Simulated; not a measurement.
# Neighbours in In, shell by shell

In in the tetragonal space group I4/mmm, with a = 3.225 Å and c = 4.916 Å. The picture shows the structure after relaxing cell and atoms with PBEsol.

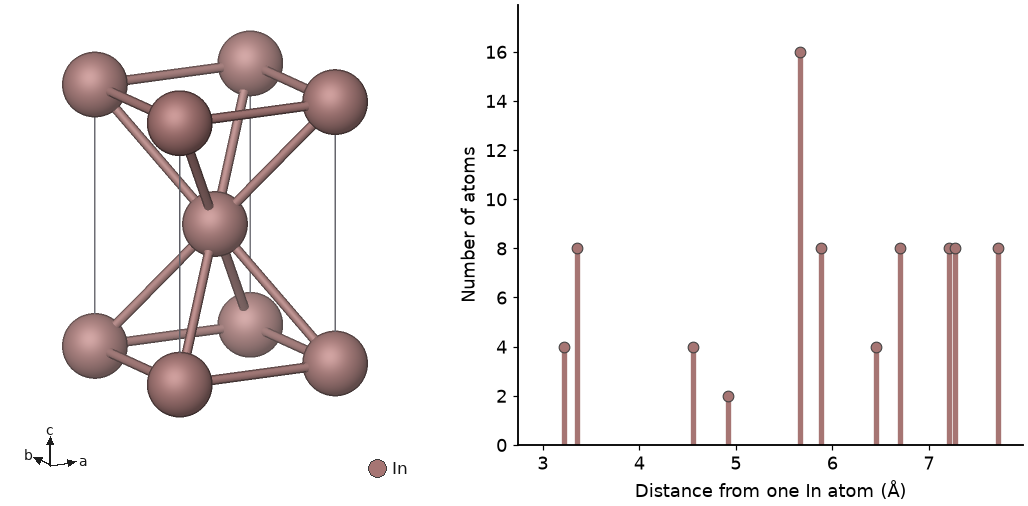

Counting outward from one In, the atoms come in shells: 4 In at 3.22 Å, 8 In at 3.35 Å, 4 In at 4.56 Å and 2 In at 4.92 Å. A pair distribution function has its peaks at these distances, each broadened by the atoms' motion.

| distance (Å) | element | atoms |
| --- | --- | --- |
| 3.225 | In | 4 |
| 3.353 | In | 8 |
| 4.561 | In | 4 |
| 4.916 | In | 2 |
| 5.660 | In | 16 |
| 5.879 | In | 8 |
| 6.450 | In | 4 |
| 6.706 | In | 8 |
| 7.211 | In | 8 |
| 7.269 | In | 8 |
| 7.718 | In | 8 |

Measured cost: 3.2 s on 8 threads of AMD EPYC 9B45 (Zen 5), shared host (cell relaxation, PBEsol, In, 1 atom, k-mesh 22×22×22, cutoff 420 eV).
